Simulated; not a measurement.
**One crystal, many levels of theory: BaTiO3 (Pm-3m)**

Aim: the gap of BaTiO3 (Pm-3m) at several levels of theory on one structure, with the time that each takes.

Method: density functionals, hybrids and G0W0, plane waves, files as named in each step.

**Experimental background.**

- Gap 3.28 eV: optical gap from first-derivative diffuse reflectance spectrum; UV-vis diffuse reflectance; powder (commercial cubic reference powder, crystallite size 31.8 nm) (“Influence of Rapid Heat Treatment on the Photocatalytic Activity and Stability of Barium Titanates Against a Broad Range of Pollutants”, 2024, pmc:11596716).

- Gap 3.2 eV: optical gap from first-derivative diffuse reflectance spectrum; UV-vis diffuse reflectance; powder (“Influence of Rapid Heat Treatment on the Photocatalytic Activity and Stability of Barium Titanates Against a Broad Range of Pollutants”, 2024, pmc:11596716).

In doubt: the elements are of a kind flagged for part-filled d or f shells, though by formal charges that shell is empty here, so the flag may not apply.

**1. The structure**

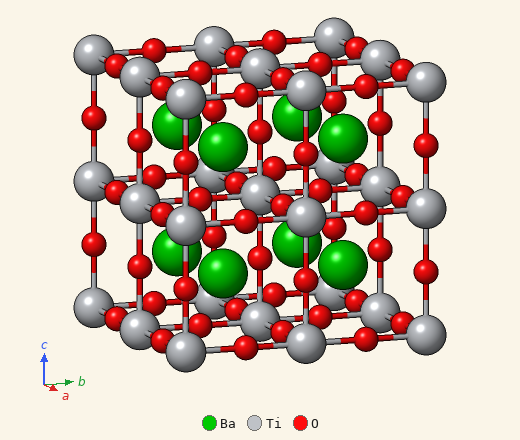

The starting structure, seen slightly off an axis (barium green, titanium light grey, oxygen red). 2×2×2 cells are drawn. Some periodic images of atoms are drawn too.

The cell and positions come from the Crystallography Open Database and are kept as given unless a step says otherwise. Spin-orbit coupling is left out unless a step names it. The default PAW set here is soft_2. Its files were made with PBE.

**2. PBE on the 6×6×6 mesh**

Levels along a band path and on the mesh show where this functional puts the band edges.

This step: DFT, PBE, plane waves, PAW.

input.yaml

```yaml
crystal:
  lattice:
    - [4.006, 0.0, 0.0]
    - [0.0, 4.006, 0.0]
    - [0.0, 0.0, 4.006]
  atoms:
    - { symbol: Ba, position: [0.5, 0.5, 0.5] }
    - { symbol: Ti, position: [0.0, 0.0, 0.0] }
    - { symbol: O, position: [0.5, 0.0, 0.0] }
    - { symbol: O, position: [0.0, 0.5, 0.0] }
    - { symbol: O, position: [0.0, 0.0, 0.5] }
kpoints:
  mp_grid: { grid: [6, 6, 6] }
  band_path:
    path:
      - [[0.0, 0.0, 0.0], [0.0, 0.5, 0.0], [0.5, 0.5, 0.0], [0.0, 0.0, 0.0], [0.5, 0.5, 0.5], [0.0, 0.5, 0.0]]
      - [[0.5, 0.5, 0.5], [0.5, 0.5, 0.0]]
    npoints: 10
hamiltonian:
  xc: pbe
scf:
  occupations: { method: fermi_dirac, width: 0.02 }
  n_extra_bands: 5
output:
  eigenvalues: true
  write_density: true
  write_potential: true
  elf: true
  volumetric_format: npy
```

Launch:

```console
> dft run input.yaml --threads 4 --pin off --max-ram 138240MiB --backend cuda --events-out ev --progress --plain --runs-dir out --devices 1 --max-vram 26GiB  # rebuilt from the run's record
```

Numbers of over 12 decimals in the logs are rounded to 6 here.

Log:

```text
scf.n_extra_bands = 5 over 20 filled bands (N_el = 40.0): the run solves 25 bands
GPUs: using 1 of 1 available (devices: 1).
Engine: dft, x86_64-unknown-linux-gnu
Pseudopotentials: kind: paw
Pseudopotential: Ba, paw, valence charge 10, recommended cutoff 420 eV (normal), Ba.paw
Pseudopotential: Ti, paw, valence charge 12, recommended cutoff 420 eV (normal), Ti.paw
Pseudopotential: O, paw, valence charge 6, recommended cutoff 420 eV (normal), O.paw
Functional definition: PBE
  parameter kappa = 0.804
  parameter beta = 0.066725
  exchange = pbe_x(kappa = kappa, mu = beta*pi^2/3)
  correlation = pbe_c(beta = beta)
device memory: the entry about to start is reckoned to put 0.9 GiB on a device that reports 69.9 GiB free (of which the cap on the GPU budget leaves the run 26.0 GiB)
GPU FFT provider: cuFFT
GPU libraries: cuBLAS 13.8.2, cuFFT 12.4.0, cuSOLVER 12.3.4
Crystal: 5 atoms, lattice volume = 64.288 Å³
Basis set: ecut = 420 eV, 1237 PW (Γ)
Bands: 25, of which v1, the nominal top of the filled ones, is band 20 counted from 1 (19 counted from 0)
Symmetry: 48 space group operations
Space group: Pm-3m (ITA 221), of the structure as read, at distance tolerance 4.0e-5 Å
k-points: 20 of 216
Non-local potential: Ba, projectors of the file, l = 0: 3, l = 1: 2, l = 2: 2, l = 3: 2
Non-local potential: Ti, projectors of the file, l = 0: 3, l = 1: 2, l = 2: 3, l = 3: 1
Non-local potential: O, projectors of the file, l = 0: 2, l = 1: 2, l = 2: 1
PAW form: soft (Blöchl's): semilocal exchange-correlation on the pseudo side does not see the compensation charge
PAW one-centre angular grid: Ba, 194 points (default); XC on 64 Gauss nodes
PAW one-centre angular grid: Ti, 590 points (default); XC on 64 Gauss nodes
PAW one-centre angular grid: O, 110 points (default); XC on 64 Gauss nodes
Initial density: superposition of atomic densities (neutral atoms: chi_scale 0, normalization atom), corrected by the library's trained network
Initial wavefunctions: pseudopotential atomic-orbital guess
GPU buffer pool allocated for 19683 grid points (all kernels)
GPU transforms: local potential and band sums: pruned to the plane-wave sphere, on 27×27×27
Functional: x = pbe(κ = 0.804, μ = 0.219515), c = pbe(β = 0.066725)
SCF iter   1: F=—  HF=-10159.561737 eV  |F-HF|=—  |Δ(HF+E_count)|=         —  Δρ=1.56e-3  dr2=7.79e-4  ethr=1.77e-3  ⟨swp⟩=6.4  Hψ=2512  notcnv=0
preconditioner: auto → Resta (q_TF=auto, 2.521 Å⁻¹)  ε∞=5.9  [insulator: Δε(μ)=1.792 eV  Ē_g=11.810 eV  σ=0.020 eV  W_gap=1.00  n_scr=18 (ndim 8)  ℏωp=26.2 eV  f_vac=0.000  D(μ)=0.00/eV (n_scr^D=0)  ε∞_Penn≈5.9]
SCF iter   2: F=—  HF=-10159.561991 eV  |F-HF|=—  |Δ(HF+E_count)|=   2.54e-4  Δρ=7.53e-4  dr2=1.90e-4  ethr=1.95e-6  ⟨swp⟩=2.0  Hψ=1057  notcnv=0  defer=2
SCF iter   3: F=—  HF=-10159.562196 eV  |F-HF|=—  |Δ(HF+E_count)|=   2.06e-4  Δρ=1.39e-4  dr2=1.59e-5  ethr=4.74e-7  ⟨swp⟩=2.6  Hψ=801  notcnv=0  defer=5
SCF iter   4: F=—  HF=-10159.562211 eV  |F-HF|=—  |Δ(HF+E_count)|=   1.47e-5  Δρ=4.92e-5  dr2=2.15e-6  ethr=3.97e-8  ⟨swp⟩=1.9  Hψ=561  notcnv=0  defer=5
iter 5 did not close the SCF: its close was put off for the readings that it lacked (scf_convergence_deferred on its scf_iter line)
SCF iter   5: F=-10159.562211 eV  HF=-10159.562211 eV  |F-HF|=1.41e-8  |Δ(HF+E_count)|=   1.10e-7  Δρ=1.13e-5  dr2=4.15e-8  ethr=5.37e-9  ⟨swp⟩=2.4  Hψ=854  notcnv=0  defer=5
SCF iter   6: F=-10159.562211 eV  HF=-10159.562211 eV  |F-HF|=4.23e-9  |Δ(HF+E_count)|=   1.35e-9  Δρ=3.48e-6  dr2=7.73e-9  ethr=1.04e-10  ⟨swp⟩=4.8  Hψ=1949  notcnv=0
SCF 1 converged in 6 iterations: F = -10159.562211 eV  dr2 = 7.73e-9
[...]
device memory: the entry about to start is reckoned to put 1.5 GiB on a device that reports 69.9 GiB free (of which the cap on the GPU budget leaves the run 26.0 GiB)
NSCF: frozen V_eff on 62 k-points, pencils in batches of 32, up to order 112
SCF converged after 6 iterations
Free energy (F): -10159.562211 eV
Harris-Foulkes:  -10159.562211 eV  (|F-HF|=4.23e-9)
Internal energy: -10159.562211 eV  (E = F + TS)
E sigma→0 (E₀):  -10159.562211 eV
Fermi energy:    11.174301 eV
--- Per-component energies (eV) ---
  E_band       = -141.683238
  E_kinetic    = 969.608430
  E_local      = -2096.804138  (includes V_loc(G=0)·N_el)
  E_nonlocal   = 203.397590
  E_hartree    = 818.453571
  E_xc         = -491.442433
  E_vxc        = -546.108532  (∫ρ·V_xc dr)
  E_paw        = -6744.376361  (= ΣΔE_a)
  E_vpaw       = -308.691504  (= ΣTr[D̂ρ^β])
  E_aug_tail   = 0.007333  (compensation charges beyond the density's cutoff)
  E_ewald      = -2818.406203
  E_smearing   = -0.000000  (= −TS)
  E_closure    = 0.000000  (closes the sum)
  Σ components = -10159.562211   (vs F -10159.562211, Δ=0.00e0)
--- Band table (eV; the first three rows and the last of 20) ---
  k-point 0: bands = [... 16 lower, 9.1619, 10.1580, 10.1580, 10.1580, 12.0713, 12.0713, 12.0713, 14.2164, ... 1 higher]
  k-point 1: bands = [... 16 lower, 8.9493, 9.5363, 9.9751, 9.9751, 12.1022, 12.5810, 12.5810, 14.2178, ... 1 higher]
  k-point 2: bands = [... 16 lower, 8.5798, 8.6979, 9.7072, 9.7072, 12.1656, 13.4101, 13.4101, 14.2201, ... 1 higher]
  k-point 19: bands = [... 16 lower, 7.9289, 10.2662, 10.2662, 10.2662, 14.4591, 14.4591, 14.4591, 17.0935, ... 1 higher]
```

Elapsed: 5.3 s, on 1 × NVIDIA H100 80GB HBM3 (shared by 3 runs) with 4 threads of AMD EPYC 7R13 (Zen 3), shared host; peak memory 0.95 GiB.

This step gave:

```yaml
filled_bands: 20
gap: 1.805 eV
valence_top_at: R
conduction_bottom_at: Γ
least_direct_gap: 1.913 eV
```

Over mesh and path the gap is 1.805 eV, from k = (0.500, 0.500, 0.500) to k = Γ. The least direct gap found is 1.913 eV, at k = Γ.

**3. PBE+SOC on the 6×6×6 mesh**

This run has two-component orbitals with spin-orbit coupling.

This step: DFT, PBE with spin-orbit coupling, plane waves, PAW.

input.yaml, the sections that differ from step 2:

```yaml
kpoints:
  mp_grid: { grid: [6, 6, 6] }
  band_path:
    path: [[0.0, 0.0, 0.0], [0.0, 0.5, 0.0], [0.5, 0.5, 0.0], [0.5, 0.5, 0.5]]
    npoints: 1
scf:
  occupations: { method: fixed }
  n_extra_bands: 10
magnetization:
  noncollinear: true
  spin_orbit: true
output:
  eigenvalues: true
# crystal, hamiltonian: as in step 2
```

Log:

```text
[...]
GPUs: using 1 of 1 available (devices: 1).
[...]
non-collinear run that drives no moment, with spin-orbit: no starting moment large enough to seed its density (crystal.atoms[].spin), no starting occupations that ask for one, no magnetisation constraint and no magnetic field, so the semilocal B_xc is pinned to zero
[...]
GPU FFT provider: cuFFT
GPU libraries: cuBLAS 13.8.2, cuFFT 12.4.0, cuSOLVER 12.3.4
Crystal: 5 atoms, lattice volume = 64.288 Å³
Basis set: ecut = 420 eV, 1237 PW (Γ)
Bands: 50, of which v1, the nominal top of the filled ones, is band 40 counted from 1 (39 counted from 0)
Symmetry: 48 space group operations + 48 with time reversal
[...]
k-points: 20 of 216
Projection manifold: j_resolved (fully-relativistic pseudo-atomic orbitals)
[...]
GPU buffer pool allocated for 19683 grid points (all kernels)
[...]
Absolute magnetization: 0.0000 μB (∫|m|)
  site 0: m = (+0.0000, +0.0000, +0.0000) μB, |m| = 0.0000 μB  (R = 1.17 Å)
  site 1: m = (+0.0000, +0.0000, +0.0000) μB, |m| = 0.0000 μB  (R = 0.83 Å)
  site 2: m = (+0.0000, +0.0000, +0.0000) μB, |m| = 0.0000 μB  (R = 0.83 Å)
  site 3: m = (+0.0000, +0.0000, +0.0000) μB, |m| = 0.0000 μB  (R = 0.83 Å)
  site 4: m = (+0.0000, +0.0000, +0.0000) μB, |m| = 0.0000 μB  (R = 0.83 Å)
Free energy (F): -10164.396732 eV
[...]
Internal energy: -10164.396732 eV  (E = F + TS)
E sigma→0 (E₀):  -10164.396732 eV
Fermi energy:    10.270661 eV
[...]
--- Band table (eV; the first three rows and the last of 20) ---
  k-point 0: bands = [... 36 lower, 10.2045, 10.2045, 10.2045, 10.2045, 12.0597, 12.0597, 12.0597, 12.0597, ... 6 higher]
  k-point 1: bands = [... 36 lower, 9.9420, 9.9420, 10.0156, 10.0156, 12.1005, 12.1005, 12.5689, 12.5689, ... 6 higher]
  k-point 2: bands = [... 36 lower, 9.6814, 9.6814, 9.7316, 9.7316, 12.1641, 12.1641, 13.3969, 13.3969, ... 6 higher]
  k-point 19: bands = [... 36 lower, 10.2707, 10.2707, 10.2707, 10.2707, 14.4539, 14.4539, 14.4539, 14.4539, ... 6 higher]
[key lines of the parts left out:]
SCF converged after 9 iterations
Magnetization: |M| = 0.0000 μB,  M = (+0.0000, +0.0000, +0.0000) μB
```

Wall time 5.6 s (1 × NVIDIA H100 80GB HBM3 (shared by 3 runs) with 4 threads); peak memory 1.1 GiB; 8.4 s of CPU time.

Numbers from this step:

| Quantity | Value |
| --- | --- |
| gap | 1.789 eV |
| valence top at | R |
| conduction bottom at | Γ |
| least direct gap | 1.855 eV |

Over mesh and listed points the gap is 1.789 eV, from k = (0.500, 0.500, 0.500) to k = Γ. The least direct gap found is 1.855 eV, at k = Γ. PBE+SOC against PBE: 1.789 − 1.805 = −0.016 eV, with the same mesh, set of files (read in its fully relativistic form for the spin-orbit run) and cutoff, and both edges at the same k points. The spin-orbit run sees mesh and listed points alone, so its gap is an upper bound: the coupling can move an edge off these points, and the change over the zone, its sign included where it is small, is not known.

**4. HSE06 on the 4×4×4 mesh**

HSE06 mixes in a quarter of exact exchange at short range.

This step: DFT, HSE06, plane waves, PAW.

input.yaml, the sections that differ from step 3:

```yaml
kpoints:
  mp_grid: { grid: [4, 4, 4] }
  band_path:
    path: [[0.0, 0.0, 0.0], [0.0, 0.5, 0.0], [0.5, 0.5, 0.0], [0.5, 0.5, 0.5]]
    npoints: 1
hamiltonian:
  xc: hse06
scf:
  occupations: { method: fixed }
  n_extra_bands: 5
# crystal, output: as in step 3
# magnetization: removed
```

Log:

```text
[...]
GPUs: using 1 of 1 available (devices: 1).
[...]
davidson cushion auto → on  (no smearing: the cushion is to keep the highest requested band from converging to the state above it; pin scf.eigensolver.cushion to override)
[...]
GPU FFT provider: cuFFT
GPU libraries: cuBLAS 13.8.2, cuFFT 12.4.0, cuSOLVER 12.3.4
Crystal: 5 atoms, lattice volume = 64.288 Å³
Basis set: ecut = 420 eV, 1237 PW (Γ)
[...]
Fermi energy:    9.247644 eV
[...]
--- Band table (eV; the first three rows and the last of 10) ---
  k-point 0: bands = [... 16 lower, 8.0600, 9.1551, 9.1551, 9.1551, 12.4299, 12.4299, 12.4299, 14.5312, ... 1 higher]
  k-point 1: bands = [... 16 lower, 7.6576, 7.9805, 8.8008, 8.8008, 12.5010, 13.4420, 13.4420, 14.5353, ... 1 higher]
  k-point 2: bands = [... 16 lower, 7.3422, 7.3422, 8.5215, 8.5215, 12.5753, 14.3261, 14.3261, 14.5389, ... 1 higher]
  k-point 9: bands = [... 16 lower, 6.7723, 9.2476, 9.2476, 9.2476, 15.1268, 15.1268, 15.1268, 17.6580, ... 1 higher]
[key lines of the parts left out:]
Free energy (F): -10163.423067 eV
```

The job ended after 14 s (1 × NVIDIA H100 80GB HBM3 (shared by 3 runs) with 4 threads; peak memory 1.1 GiB).

Numbers from this step:

```
gap                     : 3.182 eV
valence top at          : R
conduction bottom at    : Γ
least direct gap        : 3.275 eV
exact-exchange fraction : 0.25
```

Over mesh and listed points the gap is 3.182 eV, from k = (0.500, 0.500, 0.500) to k = Γ. The least direct gap found is 3.275 eV, at k = Γ. HSE06 against PBE: 3.182 − 1.805 = +1.377 eV. The runs also differ in mesh (6×6×6 and 4×4×4), so how much of this comes from the functional alone is not known.

**5. HSE06+SOC on the 4×4×4 mesh**

This step: DFT, HSE06 with spin-orbit coupling, plane waves, PAW.

Changes to input.yaml since step 4:

```diff
@@ -20,3 +20,6 @@
   occupations: { method: fixed }
-  n_extra_bands: 5
+  n_extra_bands: 10
+magnetization:
+  noncollinear: true
+  spin_orbit: true
 output:
```

Log:

```text
[...]
GPUs: using 1 of 1 available (devices: 1).
[...]
GPU FFT provider: cuFFT
GPU libraries: cuBLAS 13.8.2, cuFFT 12.4.0, cuSOLVER 12.3.4
Crystal: 5 atoms, lattice volume = 64.288 Å³
Basis set: ecut = 420 eV, 1237 PW (Γ)
Bands: 50, of which v1, the nominal top of the filled ones, is band 40 counted from 1 (39 counted from 0)
Symmetry: 48 space group operations + 48 with time reversal
[...]
--- Band table (eV; the first three rows and the last of 10) ---
  k-point 0: bands = [... 36 lower, 9.2107, 9.2107, 9.2107, 9.2107, 12.4173, 12.4173, 12.4173, 12.4173, ... 6 higher]
  k-point 1: bands = [... 36 lower, 8.7640, 8.7640, 8.8415, 8.8415, 12.4995, 12.4995, 13.4283, 13.4283, ... 6 higher]
  k-point 2: bands = [... 36 lower, 8.4996, 8.4996, 8.5411, 8.5411, 12.5738, 12.5738, 14.3110, 14.3110, ... 6 higher]
  k-point 9: bands = [... 36 lower, 9.2538, 9.2538, 9.2538, 9.2538, 15.1202, 15.1202, 15.1202, 15.1202, ... 6 higher]
[key lines of the parts left out:]
Magnetization: |M| = 0.0000 μB,  M = (+0.0000, +0.0000, +0.0000) μB
Free energy (F): -10161.682815 eV
Fermi energy:    9.253829 eV
```

The job ended after 32 s (1 × NVIDIA H100 80GB HBM3 (shared by 3 runs) with 4 threads; peak memory 1.7 GiB).

This step gave:

| Item | Value |
| --- | --- |
| gap | 3.163 eV |
| valence top at | R |
| conduction bottom at | Γ |
| least direct gap | 3.207 eV |
| exact-exchange fraction | 0.25 |

Over mesh and listed points the gap is 3.163 eV, from k = (0.500, 0.500, 0.500) to k = Γ. The least direct gap found is 3.207 eV, at k = Γ. HSE06+SOC against HSE06: 3.163 − 3.182 = −0.019 eV, with the same mesh, set of files (read in its fully relativistic form for the spin-orbit run) and cutoff, and both edges at the same k points. The spin-orbit run sees mesh and listed points alone, so its gap is an upper bound: the coupling can move an edge off these points, and the change over the zone, its sign included where it is small, is not known.

**6. G0W0@PBE, 6×6×6 mesh, 382 empty bands, screening to 190 eV, all-electron files**

G0W0 replaces the xc potential by a self-energy built once from the orbitals of the start. Levels are corrected in the window of bands that the input names, at points of the mesh.

This step: G0W0 on PBE, plane waves, all-electron datasets made for the crystal.

input.yaml

```yaml
crystal:
  lattice:
    - [4.006, 0.0, 0.0]
    - [0.0, 4.006, 0.0]
    - [0.0, 0.0, 4.006]
  atoms:
    - { symbol: Ba, position: [0.5, 0.5, 0.5] }
    - { symbol: Ti, position: [0.0, 0.0, 0.0] }
    - { symbol: O, position: [0.5, 0.0, 0.0] }
    - { symbol: O, position: [0.0, 0.5, 0.0] }
    - { symbol: O, position: [0.0, 0.0, 0.5] }
kpoints:
  mp_grid: { grid: [6, 6, 6] }
hamiltonian:
  xc: pbe
  pseudopotentials: { kind: all_electron }
scf:
  occupations: { method: fixed }
gw:
  n_empty_bands: 382
  ecut_chi: 190.0
  qp_bands: [v2, c2]
  qp_kpoints: band_edges
  screening: { model: contour_deformation }
```

Log:

```text
GPUs: using 1 of 1 available (devices: 1).
[...]
GPU FFT provider: cuFFT
GPU libraries: cuBLAS 13.8.2, cuFFT 12.4.0, cuSOLVER 12.3.4
Crystal: 5 atoms, lattice volume = 64.288 Å³
Basis set: ecut = 2970 eV, 23583 PW (Γ), exchange–correlation on 144×144×144 points (8 copies of the dense FFT grid, shifted against one another)
Bands: 62, of which v1, the nominal top of the filled ones, is band 51 counted from 1 (50 counted from 0)
[...]
1    53     18.0158   -13.6531    -6.5292   -21.0926  0.7147    18.9454    18.9261  root
[...]
19    50     15.7071   -25.8348     4.5830   -20.7746  0.7055    15.2245    15.2300  root
    19    51     15.7071   -25.8348     4.5830   -20.7746  0.7055    15.2245    15.2300  root
    19    52     19.8975   -14.6909    -8.0671   -23.7010  0.6544    20.8816    20.8405  root
    19    53     19.8975   -14.6909    -8.0671   -23.7010  0.6544    20.8816    20.8405  root
[key lines of the parts left out:]
SCF converged after 13 iterations
Free energy (F): -250758.800424 eV
Fermi energy:    15.707092 eV
```

Elapsed: 6.3 min, on 1 × NVIDIA H100 80GB HBM3 (shared by 3 runs) with 4 threads; peak memory 6.7 GiB.

Numbers from this step:

- bands summed: 433
- RPA ε∞ on this mesh (eigenvalues): 6.492, 6.492, 6.492
- plane waves in the screening matrix: 389
- G0W0 gap over the corrected points: 3.201 eV
- k of the valence top: -0.5, -0.5, -0.5
- k of the conduction bottom: 0, 0, 0
- starting gap on the mesh: 1.798 eV
- Z at the valence top: 0.7055
- Z at the conduction bottom: 0.7272
- least direct G0W0 gap over the corrected points: 3.329 eV

Over 15 of 20 irreducible mesh points the G0W0 gap is 3.201 eV, from k = (-0.500, -0.500, -0.500) to k = Γ. The PBE gap of this run on the mesh is 1.798 eV. The two states that bound the G0W0 gap lie that far apart at the start, so the correction of the gap is 3.201 − 1.798 = +1.403 eV. The program's warnings for this run: metallic iterate.

(Continued in part 2 of 2.)

[Paths, hosts, dates, memory and timing lines, banners, echoed tables and standing remarks are left out of the program output.]

[Logs are printed without paths, hosts, clocks, repeated set-up lines and the standing remarks that a program may print on its own settings, such as how far it seeks lower states.]

[Runs of the session that timed out or met a known fault of the program may be left out.]

[Cells called generated may have been cut or substituted from an entry of the Crystallography Open Database or the Materials Project.]

[Hosts, paths, dates, database ids (printed as entryN), source tags and the programs' standing remarks are cut or masked in the printed files.]

[Where an RPA ε∞ is given, it is that of the G0W0 mesh and is not shown converged in it. Names of k-points follow the symmetry that the program found, which can be lower than the space group named. Band edges on a path are those of the sampled points; other points can move an edge, and change direct to indirect where valleys lie close.]

[Hybrid gaps are those of their k-mesh and are not shown converged in it.]
